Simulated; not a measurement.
# YLuI6: what a guessed cell relaxes into, part 2 of 4

The task: take a trial cell of YLuI6 to zero force and stress.

DFT PBE, scalar-relativistic, plane waves, PAW. Earlier steps stand in the parts before.

### Step 3. Rough relaxation on the coarse mesh

Changes to input.yaml since step 2:

```diff
@@ -27 +27,6 @@
   eigenvalues: true
+relax:
+  adjacent_minimum: "off"
+  f_tol: 0.04
+  max_steps: 70
+  cell: { stress_tol: 0.4 }
```

Command:

```sh
$ dft run input.yaml --threads 1 --pin off --max-ram 2560MiB --backend cpu --events-out ev --progress --plain --runs-dir out
```

Log:

```text
Warning: RAYON_NUM_THREADS=1 ignored (pool sized by the plan → 1); use --threads N
Engine: dft, x86_64-unknown-linux-gnu
Pseudopotentials: kind: paw
Pseudopotential: Y, paw, valence charge 11, recommended cutoff 420 eV (normal), Y.paw
Pseudopotential: Lu, paw, valence charge 25, recommended cutoff 420 eV (normal), Lu.paw
Pseudopotential: I, paw, valence charge 17, recommended cutoff 420 eV (normal), I.paw
Functional definition: PBE
  parameter kappa = 0.804
  parameter beta = 0.06672455060314922
  exchange = pbe_x(kappa = kappa, mu = beta*pi^2/3)
  correlation = pbe_c(beta = beta)
Crystal: 8 atoms, lattice volume = 343.046 Å³
Basis set: ecut = 420 eV, 6667 PW (Γ), exchange–correlation on 96×96×96 points (8 copies of the dense FFT grid, shifted against one another)
Bands: 83, of which v1, the nominal top of the filled ones, is band 69 counted from 1 (68 counted from 0)
Symmetry: 24 space group operations
Space group: Pm-3 (ITA 200), of the structure as read, at distance tolerance 7.0e-5 Å
k-points: 11 of 64
Non-local potential: Y, projectors of the file, l = 0: 3, l = 1: 2, l = 2: 2, l = 3: 1
Non-local potential: Lu, projectors of the file, l = 0: 3, l = 1: 2, l = 2: 2, l = 3: 3
Non-local potential: I, projectors of the file, l = 0: 2, l = 1: 2, l = 2: 2, l = 3: 2
PAW form: soft (Blöchl's): semilocal exchange-correlation on the pseudo side does not see the compensation charge
PAW one-centre angular grid: Y, 590 points (default); XC on 64 Gauss nodes
PAW one-centre angular grid: Lu, 590 points (default); XC on 64 Gauss nodes
PAW one-centre angular grid: I, 590 points (default); XC on 64 Gauss nodes
Initial density: superposition of atomic densities (neutral atoms: chi_scale 0, normalization atom), corrected by the library's trained network
Initial wavefunctions: pseudopotential atomic-orbital guess
Functional: x = pbe(κ = 0.804, μ = 0.2195149727645171), c = pbe(β = 0.06672455060314922)
SCF iter   1: F=—  HF=-63661.133772 eV  |F-HF|=—  |Δ(HF+E_count)|=         —  Δρ=2.31e-3  dr2=2.97e-2  ethr=1.77e-3  ⟨swp⟩=6.2  Hψ=3210  notcnv=0
preconditioner: auto → Kerker (q_TF=auto, 2.344 Å⁻¹)  [metal: Δε(μ)=0.038 eV  Ē_g=7.102 eV  σ=0.100 eV  W_gap=0.21  n_scr=80 (ndim 8)  ℏωp=15.8 eV  f_vac=0.000  D(μ)=6.94/eV (n_scr^D=32)]
SCF iter   2: F=—  HF=-63661.130353 eV  |F-HF|=—  |Δ(HF+E_count)|=   3.42e-3  Δρ=1.36e-3  dr2=9.55e-3  ethr=2.15e-5  ⟨swp⟩=2.1  Hψ=1886  notcnv=0  defer=8
SCF iter   3: F=—  HF=-63661.132708 eV  |F-HF|=—  |Δ(HF+E_count)|=   2.36e-3  Δρ=7.26e-4  dr2=1.80e-3  ethr=6.92e-6  ⟨swp⟩=3.0  Hψ=1674  notcnv=0  defer=8
SCF iter   4: F=—  HF=-63661.130455 eV  |F-HF|=—  |Δ(HF+E_count)|=   2.25e-3  Δρ=2.55e-4  dr2=2.15e-4  ethr=1.30e-6  ⟨swp⟩=3.0  Hψ=1779  notcnv=0  defer=9
SCF iter   5: F=—  HF=-63661.130499 eV  |F-HF|=—  |Δ(HF+E_count)|=   4.41e-5  Δρ=1.00e-4  dr2=6.24e-5  ethr=1.56e-7  ⟨swp⟩=3.0  Hψ=2099  notcnv=0  defer=9
SCF iter   6: F=—  HF=-63661.130649 eV  |F-HF|=—  |Δ(HF+E_count)|=   1.51e-4  Δρ=2.96e-5  dr2=1.15e-5  ethr=4.52e-8  ⟨swp⟩=2.0  Hψ=1131  notcnv=0  defer=9
SCF iter   7: F=—  HF=-63661.130650 eV  |F-HF|=—  |Δ(HF+E_count)|=   4.70e-7  Δρ=1.04e-5  dr2=9.84e-7  ethr=8.33e-9  ⟨swp⟩=2.0  Hψ=1410  notcnv=0  defer=9
SCF iter   8: F=-63661.130650 eV  HF=-63661.130650 eV  |F-HF|=9.39e-9  |Δ(HF+E_count)|=   1.44e-7  Δρ=3.41e-6  dr2=8.57e-8  ethr=7.25e-11  ⟨swp⟩=12.0  Hψ=5921  notcnv=0
SCF 1 converged in 8 iterations: F = -63661.130650 eV  dr2 = 8.57e-8
relax step   1: F+E_penalty+E_count = -63661.13065004 eV  Δ(F+E_penalty+E_count) = +0.000e0 eV  max|allowed force component| = 2.325e-1 eV/Å  Δτ_max = 0.0000 Å  P = -4.669 GPa  Ω = 343.046 Å³  (8 SCF iters, dr2 threshold 1.00e-7 eV, accepted)
Crystal: 8 atoms, lattice volume = 295.294 Å³
Basis set: ecut = 420 eV, 5743 PW (Γ), exchange–correlation on 96×96×96 points (8 copies of the dense FFT grid, shifted against one another)
Initial density: handed on by an earlier stage of this run
Initial wavefunctions: those handed on with the density
iter 1 solved again at ethr=3.02e-3 eV; its pass at ethr=3.10e-3 eV (dr2=4.17e0 eV) is discarded
SCF iter   1: F=—  HF=-63662.870104 eV  |F-HF|=—  |Δ(HF+E_count)|=         —  Δρ=1.83e-2  dr2=4.17e0  ethr=3.02e-3  ⟨swp⟩=1.0  Hψ=4852  notcnv=0
preconditioner: auto → Kerker (q_TF=auto, 2.403 Å⁻¹)  [metal: Δε(μ)=0.020 eV  Ē_g=7.536 eV  σ=0.100 eV  W_gap=0.11  n_scr=80 (ndim 8)  ℏωp=17.0 eV  f_vac=0.000  D(μ)=6.91/eV (n_scr^D=32)]
SCF iter   2: F=—  HF=-63662.522362 eV  |F-HF|=—  |Δ(HF+E_count)|=   3.48e-1  Δρ=1.09e-2  dr2=1.55e0  ethr=3.02e-3  ⟨swp⟩=2.5  Hψ=1263  notcnv=0
SCF iter   3: F=—  HF=-63662.442838 eV  |F-HF|=—  |Δ(HF+E_count)|=   7.95e-2  Δρ=7.22e-3  dr2=5.15e-1  ethr=1.12e-3  ⟨swp⟩=3.2  Hψ=1842  notcnv=0  defer=6
SCF iter   4: F=—  HF=-63662.267330 eV  |F-HF|=—  |Δ(HF+E_count)|=   1.76e-1  Δρ=3.11e-3  dr2=4.32e-2  ethr=3.73e-4  ⟨swp⟩=2.8  Hψ=1706  notcnv=0  defer=45
SCF iter   5: F=—  HF=-63662.268325 eV  |F-HF|=—  |Δ(HF+E_count)|=   9.95e-4  Δρ=1.75e-3  dr2=1.14e-2  ethr=3.13e-5  ⟨swp⟩=3.1  Hψ=2360  notcnv=0  defer=45
SCF iter   6: F=—  HF=-63662.264243 eV  |F-HF|=—  |Δ(HF+E_count)|=   4.08e-3  Δρ=6.14e-4  dr2=2.16e-3  ethr=8.27e-6  ⟨swp⟩=2.7  Hψ=1615  notcnv=0  defer=46
SCF iter   7: F=—  HF=-63662.263745 eV  |F-HF|=—  |Δ(HF+E_count)|=   4.98e-4  Δρ=2.15e-4  dr2=2.62e-4  ethr=1.57e-6  ⟨swp⟩=2.0  Hψ=1681  notcnv=0  defer=50
SCF iter   8: F=—  HF=-63662.263683 eV  |F-HF|=—  |Δ(HF+E_count)|=   6.22e-5  Δρ=5.10e-5  dr2=7.50e-6  ethr=1.90e-7  ⟨swp⟩=3.0  Hψ=2197  notcnv=0  defer=50
SCF iter   9: F=—  HF=-63662.263704 eV  |F-HF|=—  |Δ(HF+E_count)|=   2.13e-5  Δρ=1.62e-5  dr2=1.12e-6  ethr=5.43e-9  ⟨swp⟩=3.0  Hψ=1713  notcnv=0  defer=50
SCF iter  10: F=-63662.263704 eV  HF=-63662.263704 eV  |F-HF|=3.35e-8  |Δ(HF+E_count)|=   4.22e-7  Δρ=5.66e-6  dr2=1.95e-7  ethr=5.80e-10  ⟨swp⟩=14.5  Hψ=5572  notcnv=0
SCF 2 converged in 10 iterations: F = -63662.263704 eV  dr2 = 1.95e-7
relax step   2: F+E_penalty+E_count = -63662.26370437 eV  Δ(F+E_penalty+E_count) = -1.133e0 eV  max|allowed force component| = 1.148e-1 eV/Å  Δτ_max = 0.0405 Å  P = -2.350 GPa  Ω = 295.294 Å³  energy of the carried Pulay correction = +5.226e-3 eV  (10 SCF iters, dr2 threshold 8.00e-7 eV, accepted)
Crystal: 8 atoms, lattice volume = 251.628 Å³
Basis set: ecut = 420 eV, 4945 PW (Γ), exchange–correlation on 96×96×96 points (8 copies of the dense FFT grid, shifted against one another)
SCF iter   1: F=—  HF=-63662.940162 eV  |F-HF|=—  |Δ(HF+E_count)|=         —  Δρ=2.24e-2  dr2=4.87e0  ethr=3.10e-3  ⟨swp⟩=6.9  Hψ=3718  notcnv=0
preconditioner: auto → Kerker (q_TF=auto, 2.468 Å⁻¹)  [metal: Δε(μ)=0.016 eV  Ē_g=8.148 eV  σ=0.100 eV  W_gap=0.09  n_scr=80 (ndim 8)  ℏωp=18.4 eV  f_vac=0.000  D(μ)=5.44/eV (n_scr^D=26)]
SCF iter   2: F=—  HF=-63662.446307 eV  |F-HF|=—  |Δ(HF+E_count)|=   4.94e-1  Δρ=1.40e-2  dr2=2.00e0  ethr=3.10e-3  ⟨swp⟩=2.2  Hψ=1151  notcnv=0  defer=19
SCF iter   3: F=—  HF=-63662.270645 eV  |F-HF|=—  |Δ(HF+E_count)|=   1.76e-1  Δρ=7.61e-3  dr2=3.55e-1  ethr=1.45e-3  ⟨swp⟩=2.6  Hψ=1318  notcnv=0  defer=34
SCF iter   4: F=—  HF=-63662.070170 eV  |F-HF|=—  |Δ(HF+E_count)|=   2.00e-1  Δρ=3.49e-3  dr2=4.06e-2  ethr=2.57e-4  ⟨swp⟩=2.9  Hψ=1947  notcnv=0  defer=47
SCF iter   5: F=—  HF=-63662.071082 eV  |F-HF|=—  |Δ(HF+E_count)|=   9.12e-4  Δρ=1.63e-3  dr2=4.96e-3  ethr=2.95e-5  ⟨swp⟩=2.1  Hψ=1792  notcnv=0  defer=58
SCF iter   6: F=—  HF=-63662.067880 eV  |F-HF|=—  |Δ(HF+E_count)|=   3.20e-3  Δρ=4.11e-4  dr2=4.91e-4  ethr=3.59e-6  ⟨swp⟩=3.0  Hψ=1666  notcnv=0  defer=59
SCF iter   7: F=—  HF=-63662.068150 eV  |F-HF|=—  |Δ(HF+E_count)|=   2.70e-4  Δρ=1.43e-4  dr2=5.83e-5  ethr=3.56e-7  ⟨swp⟩=2.0  Hψ=1709  notcnv=0  defer=59
SCF iter   8: F=—  HF=-63662.068156 eV  |F-HF|=—  |Δ(HF+E_count)|=   6.40e-6  Δρ=4.43e-5  dr2=9.15e-6  ethr=4.23e-8  ⟨swp⟩=2.0  Hψ=1595  notcnv=0  defer=59
SCF iter   9: F=—  HF=-63662.068154 eV  |F-HF|=—  |Δ(HF+E_count)|=   1.91e-6  Δρ=9.74e-6  dr2=3.39e-7  ethr=5.80e-10  ⟨swp⟩=12.8  Hψ=5218  notcnv=0
SCF iter  10: F=-63662.068154 eV  HF=-63662.068154 eV  |F-HF|=2.96e-8  |Δ(HF+E_count)|=   2.04e-9  Δρ=4.18e-6  dr2=4.79e-8  ethr=2.46e-10  ⟨swp⟩=4.2  Hψ=2919  notcnv=0
SCF 3 converged in 10 iterations: F = -63662.068154 eV  dr2 = 4.79e-8
relax step   3: F+E_penalty+E_count = -63662.06815441 eV  Δ(F+E_penalty+E_count) = +1.955e-1 eV  max|allowed force component| = 1.156e0 eV/Å  Δτ_max = 0.0818 Å  P = +3.185 GPa  Ω = 251.628 Å³  energy of the carried Pulay correction = +1.074e-2 eV  (10 SCF iters, dr2 threshold 8.00e-7 eV, rejected (line search))
[... 17 lines left out ...]
relax step   4: F+E_penalty+E_count = -63662.44486702 eV  Δ(F+E_penalty+E_count) = -1.812e-1 eV  max|allowed force component| = 2.445e-1 eV/Å  Δτ_max = 0.0080 Å  P = -0.236 GPa  Ω = 273.426 Å³  energy of the carried Pulay correction = +7.891e-3 eV  (11 SCF iters, accepted)
[... 11 lines left out ...]
relax step   5: F+E_penalty+E_count = -63662.45898665 eV  Δ(F+E_penalty+E_count) = -1.412e-2 eV  max|allowed force component| = 2.464e-2 eV/Å  Δτ_max = 0.0200 Å  P = -0.007 GPa  Ω = 271.416 Å³  energy of the carried Pulay correction = +8.146e-3 eV  (7 SCF iters, dr2 threshold 8.00e-7 eV, accepted)
Basis set: ecut = 420 eV, 5377 PW (Γ), exchange–correlation on 90×90×90 points (8 copies of the dense FFT grid, shifted against one another)
Initial wavefunctions: pseudopotential atomic-orbital guess (no wavefunctions were taken with the density)
iter 1 solved again at ethr=1.19e-7 eV; its pass at ethr=3.10e-3 eV (dr2=1.65e-4 eV) is discarded
SCF iter   1: F=—  HF=-63662.452983 eV  |F-HF|=—  |Δ(HF+E_count)|=         —  Δρ=1.52e-4  dr2=8.84e-6  ethr=1.19e-7  ⟨swp⟩=4.6  Hψ=7013  notcnv=0
preconditioner: auto → Kerker (q_TF=auto, 2.437 Å⁻¹)  [metal: Δε(μ)=0.025 eV  Ē_g=7.967 eV  σ=0.100 eV  W_gap=0.14  n_scr=80 (ndim 8)  ℏωp=17.7 eV  f_vac=0.000  D(μ)=6.26/eV (n_scr^D=32)]
SCF iter   2: F=—  HF=-63662.452924 eV  |F-HF|=—  |Δ(HF+E_count)|=   5.88e-5  Δρ=8.06e-5  dr2=3.53e-6  ethr=6.41e-9  ⟨swp⟩=2.2  Hψ=1736  notcnv=0
SCF iter   3: F=—  HF=-63662.452927 eV  |F-HF|=—  |Δ(HF+E_count)|=   3.37e-6  Δρ=3.88e-5  dr2=8.50e-7  ethr=2.56e-9  ⟨swp⟩=2.7  Hψ=1740  notcnv=0
SCF iter   4: F=—  HF=-63662.452928 eV  |F-HF|=—  |Δ(HF+E_count)|=   9.30e-7  Δρ=9.31e-6  dr2=9.59e-8  ethr=6.16e-10  ⟨swp⟩=2.0  Hψ=1577  notcnv=0
SCF iter   5: F=—  HF=-63662.452928 eV  |F-HF|=—  |Δ(HF+E_count)|=   7.62e-8  Δρ=2.13e-6  dr2=1.90e-8  ethr=6.95e-11  ⟨swp⟩=2.2  Hψ=1680  notcnv=0
SCF iter   6: F=-63662.452928 eV  HF=-63662.452928 eV  |F-HF|=1.00e-9  |Δ(HF+E_count)|=  3.42e-10  Δρ=6.95e-7  dr2=3.91e-9  ethr=3.71e-12  ⟨swp⟩=9.3  Hψ=4708  notcnv=0
SCF 6 converged in 6 iterations: F = -63662.452928 eV  dr2 = 3.91e-9
relax step   6: F+E_penalty+E_count = -63662.45292824 eV  Δ(F+E_penalty+E_count) = +6.058e-3 eV  max|allowed force component| = 2.469e-2 eV/Å  Δτ_max = 0.0000 Å  P = -0.021 GPa  Ω = 271.416 Å³  stress off target by 2.07e-2 GPa  SCF on the basis re-selected at this cell (its energy is not comparable with the rows above)  (6 SCF iters)
basis re-selected at this cell: Δ(F+E_penalty+E_count) = +6.058e-3 eV, ΔP = -0.014 GPa vs the last step (what re-selecting the basis moved, of the pressure what is left beyond the Pulay correction that the steps carried, after the strain that the cell walked since its last selection, with what the two solves' SCF thresholds leave and, on support functions, any second-order correction that the steps lacked; it is no measure of the basis error at this ecutwfc). The dense FFT grid was sized anew with the basis: this SCF ran on 45×45×45 points, the steps before it on 48×48×48, so part of this shift can come from that change (see relax.cell in the input reference). This SCF's stress stands 2.07e-2 GPa from its target on what of the cell is left free (relax.cell.stress_tol is 4.00e-1 GPa) and its largest allowed force component is 2.47e-2 eV/Å (relax.f_tol is 4.00e-2 eV/Å): within both
SCF converged after 6 iterations
Free energy (F): -63662.452928 eV
Harris-Foulkes:  -63662.452928 eV  (|F-HF|=1.00e-9)
Internal energy: -63662.421642 eV  (E = F + TS)
E sigma→0 (E₀):  -63662.437285 eV
Entropy (-TS):   -0.031286 eV (-3.911 meV/atom)
Fermi energy:    10.155990 eV
--- Per-component energies (eV) ---
  E_band       = -2298.653053
  E_kinetic    = 1845.605894
  E_local      = -18905.018728  (includes V_loc(G=0)·N_el)
  E_nonlocal   = 78.499645
  E_hartree    = 9047.536828
  E_xc         = -1157.373870
  E_vxc        = -1225.639278  (∫ρ·V_xc dr)
  E_paw        = -39090.580970  (= ΣΔE_a)
  E_vpaw       = -2187.173176  (= ΣTr[D̂ρ^β])
  E_aug_tail   = 0.000005  (compensation charges beyond the density's cutoff)
  E_ewald      = -15481.090447
  E_smearing   = -0.031286  (= −TS)
  E_closure    = 0.000000  (closes the sum)
  Σ components = -63662.452928   (vs F -63662.452928, Δ=0.00e0)
--- Forces (eV/Å), atoms counted from 1 ---
  atom   1  Y     -0.00000000    -0.00000000    -0.00000000
  atom   2  Lu     0.00000000     0.00000000     0.00000000
  atom   3  I     -0.00000000    -0.00000000     0.02469307
  atom   4  I     -0.00000000    -0.02469307    -0.00000000
  atom   5  I      0.02469307     0.00000000    -0.00000000
  atom   6  I      0.00000000     0.00000000    -0.02469307
  atom   7  I      0.00000000     0.02469307     0.00000000
  atom   8  I     -0.02469307    -0.00000000     0.00000000
  max |Σ_I F_I| component: 7.81e-18 eV/Å
--- Stress (GPa, compression-positive) ---
       -0.020700      -0.000000       0.000000
       -0.000000      -0.020700      -0.000000
        0.000000      -0.000000      -0.020700
  P = ⅓ Tr σ = -0.0207 GPa (-0.207 kbar)
--- Band table (eV; the first three rows and the last of 11) ---
  k-point 0: bands = ["-49.0817", "-35.7713", "-35.7709", "-35.7709", "-35.7703", "-35.7695", "-35.7695", "-35.7695", "-35.7692", "-35.7692", "-35.7689", "-35.7686", "-35.7686", "-35.7686", "-35.7684", "-35.7684", "-35.7634", "-35.7634", "-35.7634", "-35.7620", "-35.7620", "-35.7620", "-35.7567", "-35.7567", "-35.7567", "-35.7563", "-35.7563", "-35.7563", "-35.7454", "-35.7454", "-35.7454", "-35.3646", "-19.6318", "-19.6318", "-19.6318", "-15.2267", "-15.2267", "-15.2267", "-4.6091", "-3.7574", "-3.7574", "-2.6954", "-2.6954", "-2.6954", "2.2490", "2.2490", "2.2490", "2.2496", "2.2496", "2.2496", "2.2514", "4.0844", "4.0844", "4.4296", "4.7722", "4.7722", "4.7722", "6.1495", "6.1495", "6.1495", "7.0412", "7.0412", "7.0412", "7.3735", "7.3735", "7.3735", "9.4971", "10.2698", "10.2698", "10.2698", "10.7797", "10.7880", "10.7880", "11.4613", "11.4613", "11.5261", "11.5261", "11.5261", "12.0606", "12.0606", "12.0606", "13.2370", "13.2370"]
  k-point 1: bands = ["-49.0817", "-35.7711", "-35.7710", "-35.7701", "-35.7696", "-35.7696", "-35.7695", "-35.7692", "-35.7692", "-35.7689", "-35.7687", "-35.7685", "-35.7685", "-35.7684", "-35.7684", "-35.7673", "-35.7632", "-35.7631", "-35.7629", "-35.7622", "-35.7616", "-35.7614", "-35.7575", "-35.7572", "-35.7566", "-35.7566", "-35.7563", "-35.7563", "-35.7492", "-35.7454", "-35.7454", "-35.3646", "-19.6319", "-19.6318", "-19.6318", "-15.2271", "-15.2267", "-15.2267", "-4.4856", "-3.8775", "-3.6433", "-2.9144", "-2.6974", "-2.6960", "2.2477", "2.2482", "2.2490", "2.2496", "2.2498", "2.2500", "2.2513", "4.0166", "4.1033", "4.6758", "4.6949", "4.9109", "5.2849", "6.1549", "6.1737", "6.2927", "6.4158", "7.1457", "7.2395", "7.2748", "7.4206", "7.4562", "8.7269", "9.9653", "10.1592", "10.1901", "10.7705", "10.9122", "11.1100", "11.1473", "11.3336", "11.4028", "11.5525", "11.5544", "11.6091", "11.8480", "12.0205", "13.2066", "13.8148"]
  k-point 2: bands = ["-49.0817", "-35.7711", "-35.7711", "-35.7698", "-35.7698", "-35.7697", "-35.7697", "-35.7692", "-35.7692", "-35.7689", "-35.7688", "-35.7685", "-35.7685", "-35.7684", "-35.7684", "-35.7630", "-35.7628", "-35.7627", "-35.7625", "-35.7599", "-35.7595", "-35.7593", "-35.7593", "-35.7585", "-35.7580", "-35.7566", "-35.7566", "-35.7563", "-35.7563", "-35.7454", "-35.7454", "-35.3646", "-19.6321", "-19.6318", "-19.6318", "-15.2276", "-15.2267", "-15.2266", "-4.1808", "-4.1800", "-3.3311", "-3.3237", "-2.6993", "-2.6966", "2.2463", "2.2471", "2.2490", "2.2496", "2.2503", "2.2503", "2.2512", "4.0131", "4.0563", "4.5916", "4.6259", "5.7592", "5.8083", "6.1858", "6.2224", "6.5597", "6.6472", "6.6549", "6.7039", "7.1539", "7.1841", "7.8386", "7.8566", "9.9604", "10.0674", "10.2032", "10.7354", "10.7781", "10.9644", "11.0472", "11.1342", "11.2749", "11.3403", "11.5573", "11.5864", "11.7268", "11.9745", "13.9283", "14.1724"]
  k-point 10: bands = ["-49.0817", "-35.7695", "-35.7695", "-35.7695", "-35.7695", "-35.7695", "-35.7695", "-35.7686", "-35.7686", "-35.7686", "-35.7686", "-35.7686", "-35.7686", "-35.7601", "-35.7601", "-35.7597", "-35.7597", "-35.7597", "-35.7596", "-35.7596", "-35.7594", "-35.7594", "-35.7594", "-35.7594", "-35.7591", "-35.7585", "-35.7585", "-35.7585", "-35.7579", "-35.7579", "-35.7579", "-35.3646", "-19.6320", "-19.6320", "-19.6320", "-15.2274", "-15.2274", "-15.2274", "-3.4797", "-3.4797", "-3.4797", "-3.4647", "-3.4647", "-3.4647", "2.2470", "2.2470", "2.2470", "2.2496", "2.2496", "2.2496", "2.2504", "4.0739", "4.3031", "6.0476", "6.0476", "6.0476", "6.0576", "6.0576", "6.0576", "6.9077", "6.9077", "6.9592", "6.9592", "7.1795", "7.1795", "7.1795", "7.1969", "7.1969", "7.1969", "10.8018", "10.8018", "10.8018", "11.1518", "11.1518", "11.1518", "11.5082", "11.5082", "11.8573", "11.8573", "11.8630", "13.0751", "13.6225", "13.6225"]
--- Relaxed structure (5 steps of the walk, 4 accepted, 1 SCFs on fresh bases) ---
  F+E_penalty+E_count = -63662.45292824 eV   max|allowed force component| = 2.469e-2 eV/Å   (the final SCF, on the basis selected at the relaxed cell)
  cell:  # Å, volume = 271.4159 Å³
    - [6.474582087035677, 3.209883240645393e-34, -1.5407439555097887e-33]
    - [1.0913603018194335e-33, 6.474582087035676, 0.0]
    - [-1.5407439555097887e-33, 0.0, 6.474582087035676]
  atoms:
    - { symbol: Y, position: [-3.097582123822298e-20, 6.195164247644492e-20, 1.1463356648449203e-36] }
    - { symbol: Lu, position: [0.5, 0.5, 0.5] }
    - { symbol: I, position: [-3.0975821238222183e-20, 0.5, 0.7495383797315343] }
    - { symbol: I, position: [0.5, 0.2504616202684659, 5.7316783242246094e-36] }
    - { symbol: I, position: [0.7495383797315343, 6.195164247644556e-20, 0.5] }
    - { symbol: I, position: [-3.097582123822215e-20, 0.5, 0.2504616202684659] }
    - { symbol: I, position: [0.5, 0.7495383797315343, -8.024349653914445e-36] }
    - { symbol: I, position: [0.2504616202684659, 6.195164247644544e-20, 0.5] }
```

It took 93 s on 1 thread of Intel Xeon 6975P-C (Granite Rapids), shared host; peak memory 0.73 GiB.

Relaxation path:

| step | energy from step 1 (eV/cell) | largest force component (eV/Å) | pressure (GPa) | volume (Å³) |
| --- | --- | --- | --- | --- |
| 1 | 0.0000 | 0.2325 | -4.67 | 343.05 |
| 2 | -1.1331 | 0.1148 | -2.35 | 295.29 |
| 3 | -0.9375 | 1.1563 | 3.19 | 251.63 |
| 4 | -1.3142 | 0.2445 | -0.24 | 273.43 |
| 5 | -1.3283 | 0.0246 | -0.01 | 271.42 |
| 6 | -1.3223 | 0.0247 | -0.02 | 271.42 |

Step 1 is the start. Step 6 repeats the geometry before it on a plane-wave basis chosen anew for that cell, so its energy need not be comparable with the rows above. Step 3 was tried and not accepted.

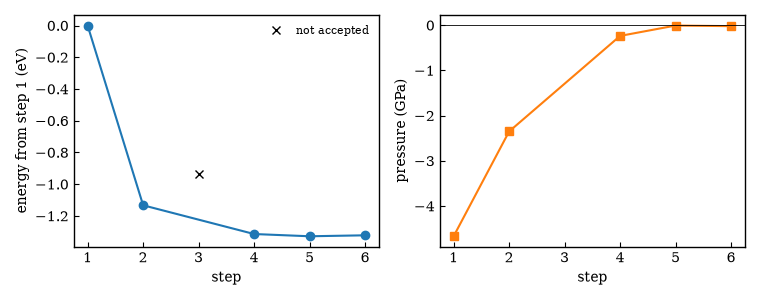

Energy and pressure along the relaxation.

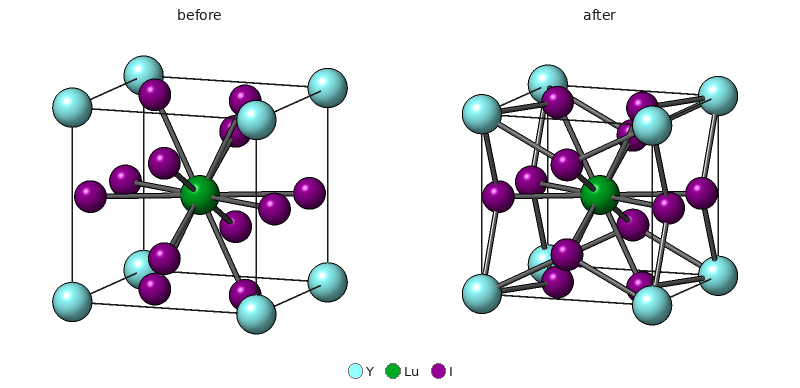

Before and after, at one scale.

|  | before | after | change |
| --- | --- | --- | --- |
| a (Å) | 7.000 | 6.475 | -7.5 % |
| b (Å) | 7.000 | 6.475 | -7.5 % |
| c (Å) | 7.000 | 6.475 | -7.5 % |
| volume (Å³/atom) | 42.88 | 33.93 | -20.9 % |
| shortest distance (Å) | 3.437 | 3.231 | -6.0 % |
| space group (0.01 Å) | Pm-3 | Pm-3 | same |

The run keeps the 24 symmetry operations of the start, so it could not have lowered the symmetry.

(Continued in part 3 of 4.)
